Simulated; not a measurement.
# NiF: one candidate of a structure search, part 2 of 3

Aim: relax a trial structure of NiF and see where it ends.

DFT PBE, scalar-relativistic, plane waves, PAW. Earlier steps stand in the parts before.

**3. Rough relaxation on the coarse mesh**

Changes to input.yaml since step 2:

```diff
@@ -26 +26,6 @@
   spin_polarized: true
+relax:
+  adjacent_minimum: "off"
+  f_tol: 0.04
+  max_steps: 70
+  cell: { stress_tol: 0.4 }
```

Launch:

```bash
> dft run input.yaml --threads 1 --pin off --max-ram 2560MiB --backend cpu --events-out ev --progress --plain --runs-dir out
```

Standard output:

```text
Warning: RAYON_NUM_THREADS=1 ignored (pool sized by the plan → 1); use --threads N
Engine: dft, x86_64-unknown-linux-gnu
[... 4 set-up lines as earlier in the session ...]
  parameter kappa = 0.804
  parameter beta = 0.06672455060314922
  exchange = pbe_x(kappa = kappa, mu = beta*pi^2/3)
  correlation = pbe_c(beta = beta)
Crystal: 4 atoms, lattice volume = 43.338 Å³
Basis set: ecut = 420 eV, 847 PW (Γ), exchange–correlation on 48×48×48 points (8 copies of the dense FFT grid, shifted against one another)
Bands: 33, of which v1, the nominal top of the filled ones, is band 25 counted from 1 (24 counted from 0)
[... 2 set-up lines as earlier in the session ...]
Magnetic group: BNS 99.163 (UNI 823), of the structure as read, at distance tolerance 3.5e-5 Å
k-points: 40 of 216 (time reversal used)
Non-local potential: Ni, projectors of the file, l = 0: 3, l = 1: 2, l = 2: 3, l = 3: 1
Non-local potential: F, projectors of the file, l = 0: 2, l = 1: 2, l = 2: 1
PAW form: soft (Blöchl's): semilocal exchange-correlation on the pseudo side does not see the compensation charge
PAW one-centre angular grid: Ni, 590 points (default); XC on 64 Gauss nodes
PAW one-centre angular grid: F, 110 points (default); XC on 64 Gauss nodes
Initial density: superposition of atomic densities (chi_scale 0.1, normalization cell, long waves kept (reshape's long-wave potential 0.09 eV rms))
Starting moments: Σ|m| = 4 μB on 2 of 4 sites
Initial wavefunctions: pseudopotential atomic-orbital guess
Functional: x = pbe(κ = 0.804, μ = 0.2195149727645171), c = pbe(β = 0.06672455060314922)
SCF iter   1: F=—  HF=-13330.983523 eV  |F-HF|=—  |Δ(HF+E_count)|=         —  Δρ=5.42e-1 (↑2.63e-1 ↓5.42e-1)  dr2=2.32e2  dr2_m=1.51e1  M=0.197 μB ∫|m|=0.225 μB  β_m=0.30  ethr=3.10e-3  ⟨swp⟩=6.0  Hψ=9951  notcnv=0
preconditioner: auto → Kerker (q_TF=auto, 2.794 Å⁻¹)  [metal: Δε(μ)=0.030 eV  Ē_g=15.272 eV  σ=0.100 eV  W_gap=0.17  n_scr=18 (ndim 8)  ℏωp=32.9 eV  f_vac=0.000  D(μ)=2.59/eV (n_scr^D=26)]
spin=Collinear: Kerker preconditioning applied to the charge; magnetization (m = ρ↑ − ρ↓) channel mixes plain (no charge-response kernel on spin).
SCF iter   2: F=—  HF=-13294.176050 eV  |F-HF|=—  |Δ(HF+E_count)|=    3.68e1  Δρ=1.03e-1 (↑1.02e-1 ↓1.03e-1)  dr2=4.41e0  dr2_m=2.91e0  M=2.109 μB ∫|m|=2.242 μB  β_m=0.30  ethr=3.10e-3  ⟨swp⟩=4.0  Hψ=7755  notcnv=0  defer=132
Mixer restart at iter 2: flushing history
spin-set hold released at iteration 2 (the charge has settled, or the pull on large starting moments outlasts its swing): the magnetisation degrees of freedom join the quasi-Newton model from the next iteration; the mixer history was flushed
SCF iter   3: F=—  HF=-13292.985040 eV  |F-HF|=—  |Δ(HF+E_count)|=    1.19e0  Δρ=8.89e-2 (↑5.79e-2 ↓8.89e-2)  dr2=3.74e0  dr2_m=1.60e0  M=2.079 μB ∫|m|=2.194 μB  β_m=0.57  ethr=3.10e-3  ⟨swp⟩=2.4  Hψ=4916  notcnv=0  defer=127
SCF iter   4: F=—  HF=-13292.297395 eV  |F-HF|=—  |Δ(HF+E_count)|=   6.88e-1  Δρ=6.10e-2 (↑5.31e-2 ↓6.10e-2)  dr2=2.48e0  dr2_m=1.52e-2  M=2.261 μB ∫|m|=2.418 μB  β_m=0.47  ethr=3.10e-3  ⟨swp⟩=2.9  Hψ=4729  notcnv=0  defer=122
SCF iter   5: F=—  HF=-13291.904379 eV  |F-HF|=—  |Δ(HF+E_count)|=   3.93e-1  Δρ=1.62e-2 (↑1.18e-2 ↓1.62e-2)  dr2=3.10e-1  dr2_m=7.86e-3  M=2.165 μB ∫|m|=2.310 μB  β_m=0.74  ethr=3.10e-3  ⟨swp⟩=2.9  Hψ=5401  notcnv=0  defer=120
SCF iter   6: F=—  HF=-13291.951209 eV  |F-HF|=—  |Δ(HF+E_count)|=   4.68e-2  Δρ=2.12e-2 (↑1.26e-2 ↓2.12e-2)  dr2=2.60e-1  dr2_m=1.35e-2  M=2.201 μB ∫|m|=2.360 μB  β_m=0.78  ethr=6.21e-4  ⟨swp⟩=2.0  Hψ=4170  notcnv=0  defer=120
SCF iter   7: F=—  HF=-13291.913838 eV  |F-HF|=—  |Δ(HF+E_count)|=   3.74e-2  Δρ=5.71e-3 (↑4.01e-3 ↓5.71e-3)  dr2=2.27e-2  dr2_m=1.21e-3  M=2.179 μB ∫|m|=2.338 μB  β_m=0.78  ethr=5.20e-4  ⟨swp⟩=2.1  Hψ=4455  notcnv=0  defer=120
SCF iter   8: F=—  HF=-13291.913791 eV  |F-HF|=—  |Δ(HF+E_count)|=   4.62e-5  Δρ=3.50e-3 (↑1.83e-3 ↓3.50e-3)  dr2=9.17e-3  dr2_m=4.82e-4  M=2.181 μB ∫|m|=2.340 μB  β_m=0.89  ethr=4.54e-5  ⟨swp⟩=2.0  Hψ=4175  notcnv=0  defer=120
SCF iter   9: F=—  HF=-13291.914070 eV  |F-HF|=—  |Δ(HF+E_count)|=   2.79e-4  Δρ=1.28e-3 (↑8.29e-4 ↓1.28e-3)  dr2=1.05e-3  dr2_m=8.40e-5  M=2.184 μB ∫|m|=2.343 μB  β_m=0.92  ethr=1.83e-5  ⟨swp⟩=2.4  Hψ=3381  notcnv=0  defer=120
SCF iter  10: F=—  HF=-13291.914058 eV  |F-HF|=—  |Δ(HF+E_count)|=   1.20e-5  Δρ=5.73e-4 (↑1.60e-4 ↓5.73e-4)  dr2=1.37e-4  dr2_m=2.32e-5  M=2.186 μB ∫|m|=2.346 μB  β_m=0.96  ethr=2.10e-6  ⟨swp⟩=2.0  Hψ=3513  notcnv=0  defer=120
SCF iter  11: F=—  HF=-13291.914065 eV  |F-HF|=—  |Δ(HF+E_count)|=   6.58e-6  Δρ=2.38e-4 (↑9.27e-5 ↓2.38e-4)  dr2=1.67e-5  dr2_m=4.46e-6  M=2.185 μB ∫|m|=2.345 μB  β_m=0.89  ethr=2.74e-7  ⟨swp⟩=2.1  Hψ=3315  notcnv=0  defer=120
SCF iter  12: F=—  HF=-13291.914046 eV  |F-HF|=—  |Δ(HF+E_count)|=   1.83e-5  Δρ=1.36e-4 (↑3.79e-5 ↓1.36e-4)  dr2=3.17e-6  dr2_m=1.66e-6  M=2.185 μB ∫|m|=2.344 μB  β_m=0.94  ethr=3.35e-8  ⟨swp⟩=2.1  Hψ=3774  notcnv=0  defer=120
SCF iter  13: F=—  HF=-13291.914049 eV  |F-HF|=—  |Δ(HF+E_count)|=   2.49e-6  Δρ=9.27e-5 (↑2.55e-5 ↓9.27e-5)  dr2=2.01e-6  dr2_m=7.04e-7  M=2.185 μB ∫|m|=2.344 μB  β_m=0.97  ethr=6.34e-9  ⟨swp⟩=2.0  Hψ=4239  notcnv=0  defer=120
SCF iter  14: F=—  HF=-13291.914052 eV  |F-HF|=—  |Δ(HF+E_count)|=   2.85e-6  Δρ=7.26e-5 (↑1.67e-5 ↓7.26e-5)  dr2=5.62e-7  dr2_m=4.91e-7  M=2.185 μB ∫|m|=2.345 μB  β_m=0.99  ethr=4.01e-9  ⟨swp⟩=2.0  Hψ=4035  notcnv=0  defer=120
SCF iter  15: F=—  HF=-13291.914053 eV  |F-HF|=—  |Δ(HF+E_count)|=   1.67e-6  Δρ=5.74e-5 (↑1.45e-5 ↓5.74e-5)  dr2=4.77e-7  dr2_m=3.02e-7  M=2.185 μB ∫|m|=2.345 μB  β_m=0.88  ethr=1.12e-9  ⟨swp⟩=2.0  Hψ=4396  notcnv=0  defer=120
SCF iter  16: F=—  HF=-13291.914057 eV  |F-HF|=—  |Δ(HF+E_count)|=   3.07e-6  Δρ=4.09e-5 (↑1.81e-5 ↓4.09e-5)  dr2=5.62e-7  dr2_m=1.13e-7  M=2.185 μB ∫|m|=2.345 μB  β_m=0.85  ethr=9.55e-10  ⟨swp⟩=2.2  Hψ=4607  notcnv=0  defer=120
SCF iter  17: F=—  HF=-13291.914057 eV  |F-HF|=—  |Δ(HF+E_count)|=   7.85e-7  Δρ=2.36e-5 (↑1.46e-5 ↓2.36e-5)  dr2=3.93e-7  dr2_m=1.52e-8  M=2.185 μB ∫|m|=2.345 μB  β_m=0.85  ethr=9.55e-10  ⟨swp⟩=2.0  Hψ=4568  notcnv=0  defer=120
SCF iter  18: F=-13291.914057 eV  HF=-13291.914057 eV  |F-HF|=3.01e-8  |Δ(HF+E_count)|=   6.73e-9  Δρ=6.04e-6 (↑4.73e-6 ↓6.04e-6)  dr2=4.69e-8  dr2_m=1.12e-9  M=2.185 μB ∫|m|=2.345 μB  ethr=2.00e-10  ⟨swp⟩=9.4  Hψ=12720  notcnv=0
SCF 1 converged in 18 iterations: F = -13291.914057 eV  dr2 = 4.69e-8
relax step   1: F+E_penalty+E_count = -13291.91405731 eV  Δ(F+E_penalty+E_count) = +0.000e0 eV  max|allowed force component| = 4.637e-1 eV/Å  Δτ_max = 0.0000 Å  P = +0.390 GPa  Ω = 43.338 Å³  (18 SCF iters, dr2 threshold 1.00e-7 eV, accepted)
[... from here on, the SCF cycles and remarks between the steps are left out ...]
relax step   2: F+E_penalty+E_count = -13291.95927141 eV  Δ(F+E_penalty+E_count) = -4.521e-2 eV  max|allowed force component| = 3.398e-1 eV/Å  Δτ_max = 0.0289 Å  P = +0.489 GPa  Ω = 43.436 Å³  energy of the carried Pulay correction = -3.956e-4 eV  (13 SCF iters, dr2 threshold 4.00e-7 eV, accepted)
relax step   3: F+E_penalty+E_count = -13292.02034511 eV  Δ(F+E_penalty+E_count) = -6.107e-2 eV  max|allowed force component| = 2.621e-1 eV/Å  Δτ_max = 0.1227 Å  P = -0.607 GPa  Ω = 44.638 Å³  energy of the carried Pulay correction = -5.196e-3 eV  (14 SCF iters, dr2 threshold 4.00e-7 eV, accepted)
relax step   4: F+E_penalty+E_count = -13292.06263136 eV  Δ(F+E_penalty+E_count) = -4.229e-2 eV  max|allowed force component| = 1.766e-1 eV/Å  Δτ_max = 0.1677 Å  P = +3.507 GPa  Ω = 44.326 Å³  energy of the carried Pulay correction = -3.963e-3 eV  (12 SCF iters, dr2 threshold 4.00e-7 eV, accepted)
relax step   5: F+E_penalty+E_count = -13292.07779331 eV  Δ(F+E_penalty+E_count) = -1.516e-2 eV  max|allowed force component| = 2.663e-1 eV/Å  Δτ_max = 0.1588 Å  P = +1.369 GPa  Ω = 47.143 Å³  energy of the carried Pulay correction = -1.479e-2 eV  (12 SCF iters, dr2 threshold 4.00e-7 eV, accepted)
relax step   6: F+E_penalty+E_count = -13292.09128782 eV  Δ(F+E_penalty+E_count) = -1.349e-2 eV  max|allowed force component| = 7.041e-2 eV/Å  Δτ_max = 0.0811 Å  P = -1.047 GPa  Ω = 47.131 Å³  energy of the carried Pulay correction = -1.474e-2 eV  (12 SCF iters, dr2 threshold 4.00e-7 eV, accepted)
relax step   7: F+E_penalty+E_count = -13292.09480152 eV  Δ(F+E_penalty+E_count) = -3.514e-3 eV  max|allowed force component| = 8.393e-5 eV/Å  Δτ_max = 0.0132 Å  P = -0.021 GPa  Ω = 46.884 Å³  energy of the carried Pulay correction = -1.382e-2 eV  (8 SCF iters, dr2 threshold 4.00e-7 eV, accepted)
relax step   8: F+E_penalty+E_count = -13292.09435003 eV  Δ(F+E_penalty+E_count) = +4.515e-4 eV  max|allowed force component| = 2.305e-2 eV/Å  Δτ_max = 0.0200 Å  P = +0.025 GPa  Ω = 46.884 Å³  energy of the carried Pulay correction = -1.382e-2 eV  (14 SCF iters, rejected (line search))
relax step   9: F+E_penalty+E_count = -13292.09480173 eV  Δ(F+E_penalty+E_count) = -2.068e-7 eV  max|allowed force component| = 1.323e-4 eV/Å  Δτ_max = 0.0000 Å  P = -0.023 GPa  Ω = 46.884 Å³  energy of the carried Pulay correction = -1.382e-2 eV  (6 SCF iters, accepted)
relax step  10: F+E_penalty+E_count = -13292.11936607 eV  Δ(F+E_penalty+E_count) = -2.456e-2 eV  max|allowed force component| = 5.222e-4 eV/Å  Δτ_max = 0.0000 Å  P = +0.820 GPa  Ω = 46.884 Å³  stress off target by 1.45e0 GPa  SCF on the basis re-selected at this cell (its energy is not comparable with the rows above)  (7 SCF iters)
relax step  11: F+E_penalty+E_count = -13292.12335059 eV  Δ(F+E_penalty+E_count) = -3.985e-3 eV  max|allowed force component| = 9.664e-3 eV/Å  Δτ_max = 0.0219 Å  P = +0.161 GPa  Ω = 47.718 Å³  energy of the carried Pulay correction = -3.010e-3 eV  (12 SCF iters, dr2 threshold 4.00e-7 eV, accepted)
relax step  12: F+E_penalty+E_count = -13292.12322687 eV  Δ(F+E_penalty+E_count) = +1.237e-4 eV  max|allowed force component| = 1.134e-2 eV/Å  Δτ_max = 0.0219 Å  P = +0.079 GPa  Ω = 48.290 Å³  energy of the carried Pulay correction = -5.080e-3 eV  (11 SCF iters, dr2 threshold 4.00e-7 eV, accepted)
relax step  13: F+E_penalty+E_count = -13292.12362330 eV  Δ(F+E_penalty+E_count) = -3.964e-4 eV  max|allowed force component| = 3.124e-3 eV/Å  Δτ_max = 0.0050 Å  P = -0.011 GPa  Ω = 48.211 Å³  energy of the carried Pulay correction = -4.792e-3 eV  (12 SCF iters, accepted)
relax step  14: F+E_penalty+E_count = -13292.12357058 eV  Δ(F+E_penalty+E_count) = +5.273e-5 eV  max|allowed force component| = 5.492e-4 eV/Å  Δτ_max = 0.0010 Å  P = +0.003 GPa  Ω = 48.227 Å³  energy of the carried Pulay correction = -4.848e-3 eV  (8 SCF iters, accepted)
relax step  15: F+E_penalty+E_count = -13292.12356500 eV  Δ(F+E_penalty+E_count) = +5.573e-6 eV  max|allowed force component| = 3.239e-4 eV/Å  Δτ_max = 0.0000 Å  P = +0.000 GPa  Ω = 48.228 Å³  energy of the carried Pulay correction = -4.854e-3 eV  (5 SCF iters, accepted)
relax step  16: F+E_penalty+E_count = -13292.12356089 eV  Δ(F+E_penalty+E_count) = +4.117e-6 eV  max|allowed force component| = 4.569e-4 eV/Å  Δτ_max = 0.0001 Å  P = -0.002 GPa  Ω = 48.230 Å³  energy of the carried Pulay correction = -4.858e-3 eV  (7 SCF iters, accepted)
relax step  17: F+E_penalty+E_count = -13292.12344667 eV  Δ(F+E_penalty+E_count) = +1.142e-4 eV  max|allowed force component| = 5.992e-3 eV/Å  Δτ_max = 0.0054 Å  P = -0.053 GPa  Ω = 48.264 Å³  energy of the carried Pulay correction = -4.983e-3 eV  (12 SCF iters, accepted)
relax step  18: F+E_penalty+E_count = -13292.12324547 eV  Δ(F+E_penalty+E_count) = +2.012e-4 eV  max|allowed force component| = 6.549e-3 eV/Å  Δτ_max = 0.0110 Å  P = -0.118 GPa  Ω = 48.326 Å³  energy of the carried Pulay correction = -5.204e-3 eV  (14 SCF iters, accepted)
relax step  19: F+E_penalty+E_count = -13292.12344612 eV  Δ(F+E_penalty+E_count) = -2.006e-4 eV  max|allowed force component| = 8.455e-3 eV/Å  Δτ_max = 0.0054 Å  P = -0.085 GPa  Ω = 48.277 Å³  energy of the carried Pulay correction = -5.028e-3 eV  (13 SCF iters, accepted)
relax step  20: F+E_penalty+E_count = -13292.12359295 eV  Δ(F+E_penalty+E_count) = -1.468e-4 eV  max|allowed force component| = 6.649e-3 eV/Å  Δτ_max = 0.0049 Å  P = -0.067 GPa  Ω = 48.246 Å³  energy of the carried Pulay correction = -4.919e-3 eV  (14 SCF iters, accepted)
relax step  21: F+E_penalty+E_count = -13292.12375077 eV  Δ(F+E_penalty+E_count) = -1.578e-4 eV  max|allowed force component| = 6.098e-3 eV/Å  Δτ_max = 0.0034 Å  P = +0.044 GPa  Ω = 48.201 Å³  energy of the carried Pulay correction = -4.764e-3 eV  (13 SCF iters, accepted)
relax step  22: F+E_penalty+E_count = -13292.13283728 eV  Δ(F+E_penalty+E_count) = -9.087e-3 eV  max|allowed force component| = 5.386e-3 eV/Å  Δτ_max = 0.0000 Å  P = +0.352 GPa  Ω = 48.201 Å³  stress off target by 8.03e-1 GPa  SCF on the basis re-selected at this cell (its energy is not comparable with the rows above)  (8 SCF iters)
relax step  23: F+E_penalty+E_count = -13292.13392251 eV  Δ(F+E_penalty+E_count) = -1.085e-3 eV  max|allowed force component| = 1.282e-2 eV/Å  Δτ_max = 0.0216 Å  P = +0.189 GPa  Ω = 48.817 Å³  energy of the carried Pulay correction = -2.197e-3 eV  (12 SCF iters, dr2 threshold 4.00e-7 eV, accepted)
relax step  24: F+E_penalty+E_count = -13292.13673606 eV  Δ(F+E_penalty+E_count) = -2.814e-3 eV  max|allowed force component| = 1.271e-2 eV/Å  Δτ_max = 0.0000 Å  P = +0.216 GPa  Ω = 48.817 Å³  stress off target by 5.36e-1 GPa  SCF on the basis re-selected at this cell (its energy is not comparable with the rows above)  (7 SCF iters)
relax step  25: F+E_penalty+E_count = -13292.13009935 eV  Δ(F+E_penalty+E_count) = +6.637e-3 eV  max|allowed force component| = 1.856e-1 eV/Å  Δτ_max = 0.0989 Å  P = +1.357 GPa  Ω = 49.787 Å³  energy of the carried Pulay correction = -3.519e-3 eV  (13 SCF iters, dr2 threshold 4.00e-7 eV, rejected (line search))
relax step  26: F+E_penalty+E_count = -13292.13602967 eV  Δ(F+E_penalty+E_count) = +7.064e-4 eV  max|allowed force component| = 4.977e-2 eV/Å  Δτ_max = 0.0168 Å  P = -0.303 GPa  Ω = 49.455 Å³  energy of the carried Pulay correction = -2.253e-3 eV  (18 SCF iters, accepted)
relax step  27: F+E_penalty+E_count = -13292.13551795 eV  Δ(F+E_penalty+E_count) = +5.117e-4 eV  max|allowed force component| = 1.376e-2 eV/Å  Δτ_max = 0.0151 Å  P = -0.085 GPa  Ω = 49.703 Å³  energy of the carried Pulay correction = -3.201e-3 eV  (12 SCF iters, dr2 threshold 1.55e-7 eV, accepted)
relax step  28: F+E_penalty+E_count = -13292.13948240 eV  Δ(F+E_penalty+E_count) = -3.964e-3 eV  max|allowed force component| = 1.347e-2 eV/Å  Δτ_max = 0.0000 Å  P = -0.051 GPa  Ω = 49.703 Å³  stress off target by 1.30e-1 GPa  SCF on the basis re-selected at this cell (its energy is not comparable with the rows above)  (7 SCF iters)
basis re-selected at this cell: Δ(F+E_penalty+E_count) = -3.964e-3 eV, ΔP = +0.035 GPa vs the last step (what re-selecting the basis moved, of the pressure what is left beyond the Pulay correction that the steps carried, after the strain that the cell walked since its last selection, with what the two solves' SCF thresholds leave and, on support functions, any second-order correction that the steps lacked; it is no measure of the basis error at this ecutwfc). The dense FFT grid was sized anew with the basis: this SCF ran on 24×24×30 points, the steps before it on 24×24×27, so part of this shift can come from that change (see relax.cell in the input reference). This SCF's stress stands 1.30e-1 GPa from its target on what of the cell is left free (relax.cell.stress_tol is 4.00e-1 GPa) and its largest allowed force component is 1.35e-2 eV/Å (relax.f_tol is 4.00e-2 eV/Å): within both
SCF converged after 7 iterations
Magnetization: 2.2669 μB (26.1335 up, 23.8665 down)
Absolute magnetization: 2.4228 μB (∫|ρ↑−ρ↓|, with the PAW one-centre terms)
Spin contamination: 0.0266 ħ² per cell (⟨S²⟩ above its minimum at these occupations)
Per-site moments (μB) at R_I (Å): [(1.092172949034877, 0.8865377622187786), (1.092172949034877, 0.8865377622187786), (0.03009940643325332, 0.9149914429901845), (0.07189962209606081, 0.8865377622187786)]
Free energy (F): -13292.139482 eV
Harris-Foulkes:  -13292.139482 eV  (|F-HF|=9.28e-11)
Internal energy: -13292.094147 eV  (E = F + TS)
E sigma→0 (E₀):  -13292.116815 eV
Entropy (-TS):   -0.045336 eV (-11.334 meV/atom)
Fermi energy:    8.951707 eV
--- Per-component energies (eV) ---
  E_band       = -912.641901
  E_kinetic    = 971.696789
  E_local      = -10206.130897  (includes V_loc(G=0)·N_el)
  E_nonlocal   = 1446.851284
  E_hartree    = 4253.570854
  E_xc         = -321.500475
  E_vxc        = -412.858910  (∫ρ·V_xc dr)
  E_paw        = -3680.668499  (= ΣΔE_a)
  E_vpaw       = -1219.346774  (= ΣTr[D̂ρ^β])
  E_aug_tail   = 0.004877  (compensation charges beyond the density's cutoff)
  E_ewald      = -5755.918080
  E_smearing   = -0.045336  (= −TS)
  E_closure    = -0.000000  (closes the sum)
  Σ components = -13292.139482   (vs F -13292.139482, Δ=0.00e0)
--- Forces (eV/Å), atoms counted from 1 ---
  atom   1  Ni     0.00000000    -0.00000000     0.00602924
  atom   2  Ni    -0.00000000     0.00000000     0.00602924
  atom   3  F      0.00000000     0.00000000    -0.01347134
  atom   4  F     -0.00000000     0.00000000     0.00139715
  max |Σ_I F_I| component: 1.57e-5 eV/Å
--- Stress (GPa, compression-positive) ---
       -0.130034      -0.000000      -0.000000
       -0.000000      -0.130034       0.000000
       -0.000000       0.000000       0.108387
  P = ⅓ Tr σ = -0.0506 GPa (-0.506 kbar)
--- Band table (eV; the first three rows and the last of 80) ---
  k-point 0 ↑: bands = ["-94.5760", "-94.5516", "-55.1451", "-55.1451", "-54.9211", "-54.9211", "-54.9048", "-54.8815", "-15.3208", "-14.5395", "2.1332", "2.8898", "2.8898", "3.2740", "3.6884", "3.6884", "5.5069", "6.4784", "6.7510", "7.4703", "7.5784", "7.5854", "7.5854", "7.8176", "7.8176", "7.9921", "8.4920", "14.9788", "17.3366", "17.3366", "17.9311", "20.5982", "23.4193"]
[... 3 lines left out ...]
--- Relaxed structure (24 steps of the walk, 22 accepted, 4 SCFs on fresh bases) ---
  F+E_penalty+E_count = -13292.13948240 eV   max|allowed force component| = 1.347e-2 eV/Å   (the final SCF, on the basis selected at the relaxed cell)
  cell:  # Å, volume = 49.7030 Å³
    - [3.4994343364605447, 0.0, -3.6234495338498597e-31]
    - [0.0, 3.4994343364605447, 0.0]
    - [-3.589452646964226e-31, 0.0, 4.058695494963868]
  atoms:
    - { symbol: Ni, position: [1.2436355453463562e-32, 0.5, -0.007105943864681822] }
    - { symbol: Ni, position: [0.5, 0.0, -0.007105943864681822] }
    - { symbol: F, position: [0.5, 0.5, 0.32880294448389247] }
    - { symbol: F, position: [-3.322339650121135e-32, 0.0, 0.6854089532454712] }
--- Löwdin populations: 4 sites ---
  site symbol       q [e]    m [muB]
     0     Ni     17.2726     1.0949
     1     Ni     17.2726     1.0949
     2      F      7.5948     0.0382
     3      F      7.5668     0.0840
  spilling = 0.005864 (of n_electrons = 50.000000)
```

Wall time 7.6 min (1 thread of Intel Xeon at 2.70GHz, shared host); peak memory 0.45 GiB.

Relaxation path:

```
step  E - E(step 1) (eV/cell)  largest force component (eV/Å)  pressure (GPa)  volume (Å³)
   1                   0.0000                          0.4637            0.39        43.34
   2                  -0.0452                          0.3398            0.49        43.44
   3                  -0.1063                          0.2621           -0.61        44.64
   4                  -0.1486                          0.1766            3.51        44.33
   5                  -0.1637                          0.2663            1.37        47.14
   6                  -0.1772                          0.0704           -1.05        47.13
   7                  -0.1807                          0.0001           -0.02        46.88
   8                  -0.1803                          0.0230            0.02        46.88
   9                  -0.1807                          0.0001           -0.02        46.88
  10                  -0.2053                          0.0005            0.82        46.88
  11                  -0.2093                          0.0097            0.16        47.72
  12                  -0.2092                          0.0113            0.08        48.29
  13                  -0.2096                          0.0031           -0.01        48.21
  14                  -0.2095                          0.0005            0.00        48.23
  15                  -0.2095                          0.0003            0.00        48.23
  16                  -0.2095                          0.0005            0.00        48.23
  17                  -0.2094                          0.0060           -0.05        48.26
  18                  -0.2092                          0.0065           -0.12        48.33
  19                  -0.2094                          0.0085           -0.08        48.28
  20                  -0.2095                          0.0066           -0.07        48.25
  21                  -0.2097                          0.0061            0.04        48.20
  22                  -0.2188                          0.0054            0.35        48.20
  23                  -0.2199                          0.0128            0.19        48.82
  24                  -0.2227                          0.0127            0.22        48.82
  25                  -0.2160                          0.1856            1.36        49.79
  26                  -0.2220                          0.0498           -0.30        49.45
  27                  -0.2215                          0.0138           -0.09        49.70
  28                  -0.2254                          0.0135           -0.05        49.70
```

Step 1 is the start. Steps 10, 22, 24, 28 each repeat the geometry before them on a plane-wave basis chosen anew, so the energy can jump there without any move. Steps 8, 25 were tried and not accepted.

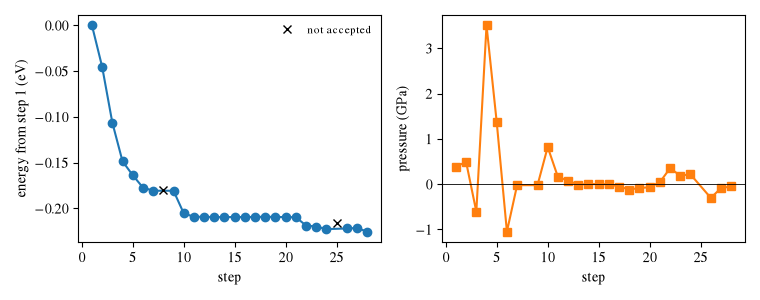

Energy and pressure along the relaxation.

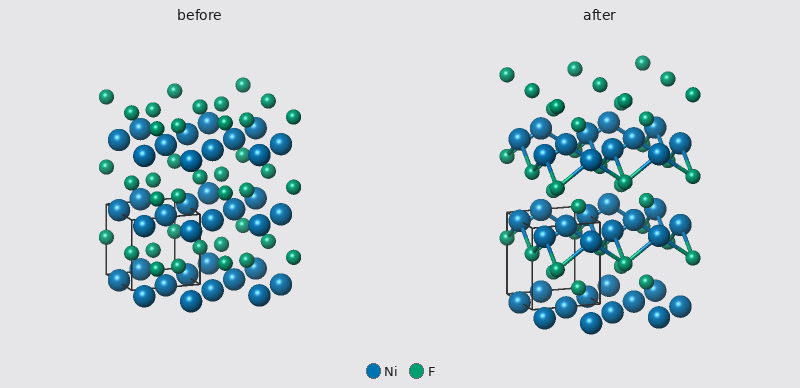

The structure before (left) and after (right) the relaxation, drawn at the same scale.

|  | before | after | change |
| --- | --- | --- | --- |
| a (Å) | 3.524 | 3.499 | -0.7 % |
| b (Å) | 3.524 | 3.499 | -0.7 % |
| c (Å) | 3.491 | 4.059 | +16.3 % |
| volume (Å³/atom) | 10.83 | 12.43 | +14.7 % |
| shortest distance (Å) | 2.220 | 2.149 | -3.2 % |
| space group (0.01 Å) | P4mm | P4mm | same |

The end holds layers, chains or molecules that no bond joins, and this functional has no dispersion term, so the space between them comes out too large.

The run keeps the 8 symmetry operations of the start, so it could not have lowered the symmetry.

Site by site:

```tsv
atom	moment in the atom's sphere (μB)	Löwdin electrons
Ni1	1.09	17.27
Ni2	1.09	17.27
F3	0.03	7.59
F4	0.07	7.57
```

The Löwdin counts miss 0.29 of the 50 electrons, which the atomic orbitals do not span, so they are no charges.

(Part 2 of 3 ends here.)
